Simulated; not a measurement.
# How InP absorbs light

InP, cubic, space group F4̄3m (No. 216); a = 5.879 Å. The program computed the response with PBEsol, from independent transitions between the bands, on a mesh of 10 × 10 × 10 k-points with the bands interpolated in between, with Gaussian lines of 0.17 eV full width. The curve follows from the dielectric function.

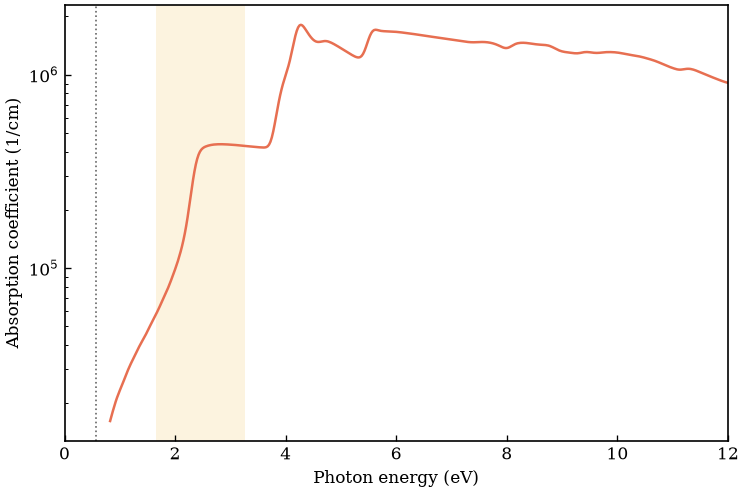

The dotted line marks the smallest vertical gap, 0.56 eV. The absorption curve is drawn from 0.8 eV on, since nearer the gap the width of the lines shapes it. At 2.0 eV the coefficient is 99000 per cm, so the intensity falls to 1/e within 101 nm. Visible light is shaded.

The attraction between electron and hole is left out; it would move strength to lower energies. Local fields are left out too. Since PBEsol tends to underestimate gaps, a measured spectrum probably starts at higher energy, and what the run absorbs below the true gap is an error of the functional. Spin–orbit coupling, sizeable for In, isn't included.

The run (SCF, optical response and bands, PBEsol, InP, 2 atoms, k-mesh 7×7×7, cutoff 420 eV, dense mesh 10×10×10) took 23 s on 4 threads of Intel Xeon at 2.50GHz (Skylake/Cascade Lake), shared host.
